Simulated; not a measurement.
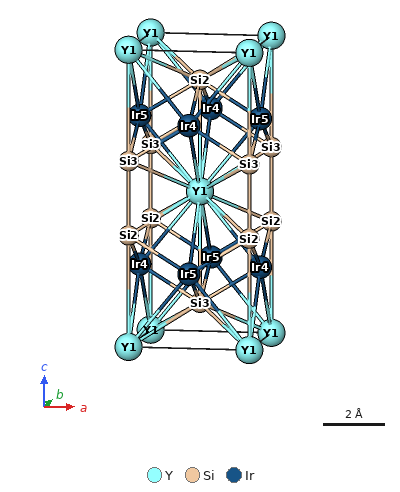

**Figure 1.** The starting structure (ball-and-stick view of the cell 2 times as large as that of the calculation, set on its symmetry axes, seen slightly off an axis; atoms are numbered from 1 in the order of the input). An atom can appear more than once, as a periodic image.

**Geometry relaxation of YIr$_{2}$Si$_{2}$ (part 1 of 2)**

The run: geometry relaxation of YIr$_{2}$Si$_{2}$ (I4/mmm, 5 atoms in the cell). Method and program: DFT PBEsol, scalar-relativistic, plane waves, PAW, no spin polarisation.

The structure derives from an entry of the Crystallography Open Database. It belongs to a series of runs on one base structure; here: the database's cell, atoms relaxed. Figures and captions count atoms from 1; the log counts them from 0 in places.

The input:
```yaml
crystal:
  lattice:
    - [-2.025, 2.025, 4.9525]
    - [2.025, -2.025, 4.9525]
    - [2.025, 2.025, -4.9525]
  atoms:
    - { symbol: "Y", position: [0.0, 0.0, 0.0] }
    - { symbol: Si, position: [0.375, 0.375, 0.0] }
    - { symbol: Si, position: [0.625, 0.625, 0.0] }
    - { symbol: Ir, position: [0.75, 0.25, 0.5] }
    - { symbol: Ir, position: [0.25, 0.75, 0.5] }
basis:
  ecutwfc: 420
kpoints:
  mp_grid: { grid: [12, 12, 12] }
hamiltonian:
  xc: pbesol
scf:
  occupations: { method: gaussian, width: 0.1 }
output:
  forces: true
  stress: true
  eigenvalues: true
relax:
  adjacent_minimum: "off"
  f_tol: 0.01
  max_steps: 40
```

Run on 1 thread of Arm Neoverse V2, 24 GiB of memory available, shared host.

Launched with:
```bash
dft run input.yaml --threads 1 --pin off --max-ram 2560MiB --backend cpu --events-out ev --progress --plain --runs-dir out
```

Log:
```
Warning: output.stress: scf.convergence.dr2_threshold = 1e-7 eV (the SCF's general default) is looser than the 5e-10 eV advised for a printed stress (1e-10 eV for each atom of the cell: 5). What an SCF threshold leaves in a stress goes as its square root, and in the free energy as the threshold itself, and one threshold admits the most on a small cell: of the crystals measured, under no hybrid functional and no lock of the moments, on runs that ended without the residual-converged pass, on stresses that held no estimate of that error, the worst erred by over 100 MPa in a component at 1e-7 eV an atom and by under 5 at 1e-10. Every solve of this run answers to scf.convergence.dr2_threshold, and the tensor of one is reported: a single SCF on the reported geometry and on this run's grids (its basis.xc_grid and basis.ecutrho_ratio typed), with scf.convergence.dr2_threshold at 5e-10 eV or tighter, prints it and tightens no other solve. Else set scf.convergence.dr2_threshold to 5e-10 eV or tighter. The threshold is an SCF's pass mark: one that does not reach it within its budget of iterations ends unconverged, or closes short of it on a stop that the run arms, and scf.convergence.dr2_threshold's page says what that costs each kind of run
Engine: dft, aarch64-unknown-linux-gnu
Pseudopotentials: kind: paw
Pseudopotential: Y, paw, valence charge 11, recommended cutoff 420 eV (normal), Y.paw
Pseudopotential: Si, paw, valence charge 4, recommended cutoff 420 eV (normal), Si.paw
Pseudopotential: Ir, paw, valence charge 17, recommended cutoff 420 eV (normal), Ir.paw
Functional definition: PBEsol
  exchange = pbesol_x
  correlation = pbesol_c
Crystal: 5 atoms, lattice volume = 81.233 Å³
Basis set: ecut = 420 eV, 1621 PW (Γ), exchange–correlation on 80×80×80 points (8 copies of the dense FFT grid, shifted against one another)
Bands: 32, of which v1, the nominal top of the filled ones, is band 27 counted from 1 (26 counted from 0)
Symmetry: 16 space group operations
Space group: I4/mmm (ITA 139), of the structure as read, at distance tolerance 4.3e-5 Å
k-points: 163 of 1728
Non-local potential: Y, projectors of the file, l = 0: 3, l = 1: 2, l = 2: 2, l = 3: 1
Non-local potential: Si, projectors of the file, l = 0: 2, l = 1: 2, l = 2: 2
Non-local potential: Ir, projectors of the file, l = 0: 3, l = 1: 2, l = 2: 2, l = 3: 1
PAW form: soft (Blöchl's): semilocal exchange-correlation on the pseudo side does not see the compensation charge
PAW frozen core: Y, regenerated for the run's functional, and the local potential with it (the file was generated under x = pbe(κ = 0.804, μ = 0.2195149727645171), c = pbe(β = 0.06672455060314922))
PAW frozen core: Si, regenerated for the run's functional, and the local potential with it (the file was generated under x = pbe(κ = 0.804, μ = 0.2195149727645171), c = pbe(β = 0.06672455060314922))
PAW frozen core: Ir, regenerated for the run's functional, and the local potential with it (the file was generated under x = pbe(κ = 0.804, μ = 0.2195149727645171), c = pbe(β = 0.06672455060314922))
PAW one-centre angular grid: Y, 590 points (default); XC on 64 Gauss nodes
PAW one-centre angular grid: Si, 110 points (default); XC on 64 Gauss nodes
PAW one-centre angular grid: Ir, 590 points (default); XC on 64 Gauss nodes
Initial density: superposition of atomic densities (neutral atoms: chi_scale 0, normalization atom), corrected by the library's trained network
Initial wavefunctions: pseudopotential atomic-orbital guess
Functional: x = pbesol(κ = 0.804, μ = 0.12345679012345678), c = pbesol(β = 0.046)
SCF iter   1: F=—  HF=-28641.745509 eV  |F-HF|=—  |Δ(HF+E_count)|=         —  Δρ=3.42e-3  dr2=7.29e-3  ethr=1.77e-3  ⟨swp⟩=5.4  Hψ=20769  notcnv=0
preconditioner: auto → Kerker (q_TF=auto, 2.541 Å⁻¹)  [metal: Δε(μ)=0.008 eV  Ē_g=10.033 eV  σ=0.100 eV  W_gap=0.04  n_scr=32 (ndim 8)  ℏωp=24.4 eV  f_vac=0.000  D(μ)=1.74/eV (n_scr^D=10)]
SCF iter   2: F=—  HF=-28641.745268 eV  |F-HF|=—  |Δ(HF+E_count)|=   2.41e-4  Δρ=2.00e-3  dr2=2.91e-3  ethr=1.37e-5  ⟨swp⟩=2.0  Hψ=7732  notcnv=0
SCF iter   3: F=—  HF=-28641.744610 eV  |F-HF|=—  |Δ(HF+E_count)|=   6.58e-4  Δρ=3.14e-4  dr2=1.54e-4  ethr=5.49e-6  ⟨swp⟩=2.0  Hψ=7369  notcnv=0
SCF iter   4: F=—  HF=-28641.744569 eV  |F-HF|=—  |Δ(HF+E_count)|=   4.05e-5  Δρ=1.09e-4  dr2=2.58e-5  ethr=2.91e-7  ⟨swp⟩=2.0  Hψ=7412  notcnv=0
SCF iter   5: F=—  HF=-28641.744565 eV  |F-HF|=—  |Δ(HF+E_count)|=   4.39e-6  Δρ=4.40e-5  dr2=3.03e-6  ethr=4.86e-8  ⟨swp⟩=2.0  Hψ=6926  notcnv=0
SCF iter   6: F=-28641.744564 eV  HF=-28641.744564 eV  |F-HF|=1.75e-7  |Δ(HF+E_count)|=   6.58e-7  Δρ=1.33e-5  dr2=2.24e-7  ethr=4.72e-9  ⟨swp⟩=7.9  Hψ=19894  notcnv=0
SCF 1 converged in 6 iterations: F = -28641.744564 eV  dr2 = 2.24e-7
  greatest PAW one-centre occupation: 1.000 electrons in one spin orbital (limit 2), on the Ir atom at site 4 (counted from 0), in its partial waves of l = 0
relax step   1: F+E_penalty+E_count = -28641.74456400 eV  Δ(F+E_penalty+E_count) = +0.000e0 eV  max|allowed force component| = 8.367e-1 eV/Å  Δτ_max = 0.0000 Å  (6 SCF iters, dr2 threshold 2.50e-6 eV, accepted)
Initial density: handed on by an earlier stage of this run
Initial wavefunctions: those handed on with the density
iter 1 solved again at ethr=6.11e-6 eV; its pass at ethr=3.10e-3 eV (dr2=3.24e-3 eV) is discarded
SCF iter   1: F=—  HF=-28641.774542 eV  |F-HF|=—  |Δ(HF+E_count)|=         —  Δρ=1.82e-3  dr2=3.38e-3  ethr=6.11e-6  ⟨swp⟩=2.0  Hψ=17119  notcnv=0  defer=159
preconditioner: auto → Kerker (q_TF=auto, 2.541 Å⁻¹)  [metal: Δε(μ)=0.022 eV  Ē_g=9.983 eV  σ=0.100 eV  W_gap=0.12  n_scr=32 (ndim 8)  ℏωp=24.4 eV  f_vac=0.000  D(μ)=1.75/eV (n_scr^D=10)]
SCF iter   2: F=—  HF=-28641.773946 eV  |F-HF|=—  |Δ(HF+E_count)|=   5.97e-4  Δρ=1.04e-3  dr2=1.24e-3  ethr=6.11e-6  ⟨swp⟩=1.0  Hψ=5060  notcnv=0  defer=159
SCF iter   3: F=—  HF=-28641.773597 eV  |F-HF|=—  |Δ(HF+E_count)|=   3.48e-4  Δρ=1.26e-4  dr2=1.85e-5  ethr=2.35e-6  ⟨swp⟩=2.1  Hψ=7300  notcnv=0  defer=159
iter 4 did not close the SCF: its close was put off for the readings that it lacked (scf_convergence_deferred on its scf_iter line)
SCF iter   4: F=-28641.773592 eV  HF=-28641.773592 eV  |F-HF|=3.57e-7  |Δ(HF+E_count)|=   5.04e-6  Δρ=2.51e-5  dr2=6.54e-7  ethr=3.48e-8  ⟨swp⟩=2.0  Hψ=7373  notcnv=0  defer=159
iter 5 did not close the SCF: its close was put off for the readings that it lacked (scf_convergence_deferred on its scf_iter line)
SCF iter   5: F=-28641.773592 eV  HF=-28641.773592 eV  |F-HF|=4.18e-8  |Δ(HF+E_count)|=   1.27e-7  Δρ=6.20e-6  dr2=5.95e-8  ethr=1.23e-9  ⟨swp⟩=2.3  Hψ=7054  notcnv=0  defer=159
SCF iter   6: F=-28641.773592 eV  HF=-28641.773592 eV  |F-HF|=1.27e-9  |Δ(HF+E_count)|=   1.10e-8  Δρ=1.10e-6  dr2=1.90e-9  ethr=1.12e-10  ⟨swp⟩=5.5  Hψ=15984  notcnv=0
SCF 2 converged in 6 iterations: F = -28641.773592 eV  dr2 = 1.90e-9
relax step   2: F+E_penalty+E_count = -28641.77359194 eV  Δ(F+E_penalty+E_count) = -2.903e-2 eV  max|allowed force component| = 1.123e-1 eV/Å  Δτ_max = 0.0303 Å  (6 SCF iters, dr2 threshold 4.38e-5 eV, accepted)
SCF iter   1: F=—  HF=-28641.774119 eV  |F-HF|=—  |Δ(HF+E_count)|=         —  Δρ=2.77e-4  dr2=7.99e-5  ethr=1.38e-6  ⟨swp⟩=2.1  Hψ=10236  notcnv=0  defer=1
preconditioner: auto → Kerker (q_TF=auto, 2.541 Å⁻¹)  [metal: Δε(μ)=0.021 eV  Ē_g=9.980 eV  σ=0.100 eV  W_gap=0.12  n_scr=32 (ndim 8)  ℏωp=24.4 eV  f_vac=0.000  D(μ)=1.74/eV (n_scr^D=10)]
SCF iter   2: F=—  HF=-28641.774104 eV  |F-HF|=—  |Δ(HF+E_count)|=   1.48e-5  Δρ=1.58e-4  dr2=2.97e-5  ethr=1.51e-7  ⟨swp⟩=1.0  Hψ=6521  notcnv=0  defer=1
iter 3 did not close the SCF: its close was put off for the readings that it lacked (scf_convergence_deferred on its scf_iter line)
SCF iter   3: F=-28641.774095 eV  HF=-28641.774095 eV  |F-HF|=2.72e-7  |Δ(HF+E_count)|=   8.61e-6  Δρ=1.95e-5  dr2=4.03e-7  ethr=5.61e-8  ⟨swp⟩=2.0  Hψ=7327  notcnv=0  defer=1
iter 4 did not close the SCF: its close was put off for the readings that it lacked (scf_convergence_deferred on its scf_iter line)
SCF iter   4: F=-28641.774095 eV  HF=-28641.774095 eV  |F-HF|=9.26e-9  |Δ(HF+E_count)|=   1.17e-7  Δρ=3.69e-6  dr2=1.48e-8  ethr=7.61e-10  ⟨swp⟩=2.0  Hψ=7407  notcnv=0  defer=1
iter 5 did not close the SCF: its close was put off for the readings that it lacked (scf_convergence_deferred on its scf_iter line)
SCF iter   5: F=-28641.774095 eV  HF=-28641.774095 eV  |F-HF|=5.82e-10  |Δ(HF+E_count)|=   2.33e-9  Δρ=1.00e-6  dr2=9.71e-10  ethr=2.79e-11  ⟨swp⟩=2.3  Hψ=6965  notcnv=0  defer=1
SCF iter   6: F=-28641.774095 eV  HF=-28641.774095 eV  |F-HF|=5.82e-11  |Δ(HF+E_count)|=  2.76e-10  Δρ=2.26e-7  dr2=8.97e-11  ethr=1.83e-12  ⟨swp⟩=4.2  Hψ=15572  notcnv=0
SCF 3 converged in 6 iterations: F = -28641.774095 eV  dr2 = 8.97e-11
relax step   3: F+E_penalty+E_count = -28641.77409535 eV  Δ(F+E_penalty+E_count) = -5.034e-4 eV  max|allowed force component| = 6.421e-4 eV/Å  Δτ_max = 0.0044 Å  (6 SCF iters, dr2 threshold 7.88e-7 eV, accepted)
iter 1 solved again at ethr=1.00e-12 eV; its pass at ethr=3.10e-3 eV (dr2=1.20e-10 eV) is discarded
SCF iter   1: F=—  HF=-28641.774095 eV  |F-HF|=—  |Δ(HF+E_count)|=         —  Δρ=3.39e-7  dr2=1.27e-10  ethr=1.00e-12  ⟨swp⟩=2.2  Hψ=16898  notcnv=0
preconditioner: auto → Kerker (q_TF=auto, 2.541 Å⁻¹)  [metal: Δε(μ)=0.022 eV  Ē_g=9.981 eV  σ=0.100 eV  W_gap=0.12  n_scr=32 (ndim 8)  ℏωp=24.4 eV  f_vac=0.000  D(μ)=1.74/eV (n_scr^D=10)]
iter 2 did not close the SCF: its close was put off for the readings that it lacked (scf_convergence_deferred on its scf_iter line)
SCF iter   2: F=-28641.774095 eV  HF=-28641.774095 eV  |F-HF|=3.27e-11  |Δ(HF+E_count)|=   9.36e-8  Δρ=1.67e-7  dr2=4.05e-11  ethr=1.00e-12  ⟨swp⟩=2.0  Hψ=7339  notcnv=0
iter 3 did not close the SCF: its close was put off for the readings that it lacked (scf_convergence_deferred on its scf_iter line)
SCF iter   3: F=-28641.774095 eV  HF=-28641.774095 eV  |F-HF|=1.46e-11  |Δ(HF+E_count)|=    0.00e0  Δρ=9.50e-8  dr2=1.59e-11  ethr=1.00e-12  ⟨swp⟩=1.0  Hψ=5052  notcnv=0
iter 4 did not close the SCF: its close was put off for the readings that it lacked (scf_convergence_deferred on its scf_iter line)
SCF iter   4: F=-28641.774095 eV  HF=-28641.774095 eV  |F-HF|=7.28e-12  |Δ(HF+E_count)|=  3.64e-12  Δρ=1.63e-8  dr2=8.54e-13  ethr=1.00e-12  ⟨swp⟩=1.0  Hψ=5052  notcnv=0
iter 5 did not close the SCF: its close was put off for the readings that it lacked (scf_convergence_deferred on its scf_iter line)
SCF iter   5: F=-28641.774095 eV  HF=-28641.774095 eV  |F-HF|=3.64e-12  |Δ(HF+E_count)|=  3.64e-12  Δρ=9.89e-9  dr2=4.72e-14  ethr=1.00e-12  ⟨swp⟩=1.0  Hψ=5052  notcnv=0
SCF iter   6: F=-28641.774095 eV  HF=-28641.774095 eV  |F-HF|=1.82e-11  |Δ(HF+E_count)|=  1.46e-11  Δρ=3.54e-9  dr2=8.45e-15  ethr=1.00e-12  ⟨swp⟩=1.0  Hψ=10920  notcnv=0
SCF 4 converged in 6 iterations: F = -28641.774095 eV  dr2 = 8.45e-15
relax step   4: F+E_penalty+E_count = -28641.77409535 eV  Δ(F+E_penalty+E_count) = -5.093e-11 eV  max|allowed force component| = 6.414e-4 eV/Å  Δτ_max = 0.0000 Å  (6 SCF iters, accepted)
```

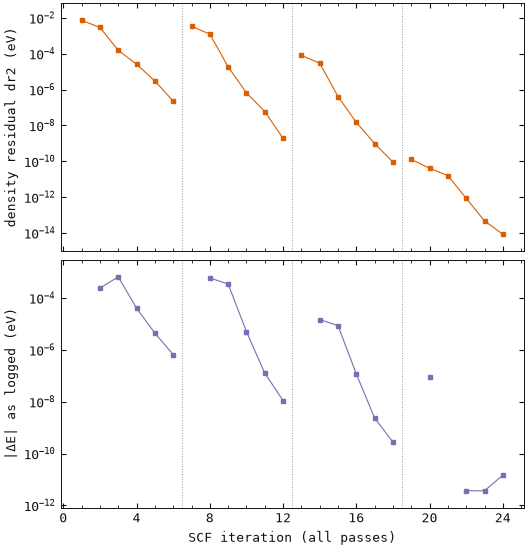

**Figure 2.** Convergence of the self-consistent field: density residual dr2 and size of the energy change against the SCF iteration. The dotted lines part the SCF passes of the relaxation: geometry steps, rejected trials and re-solves on a re-selected basis. The passes take 6, 6, 6 and 6 iterations.
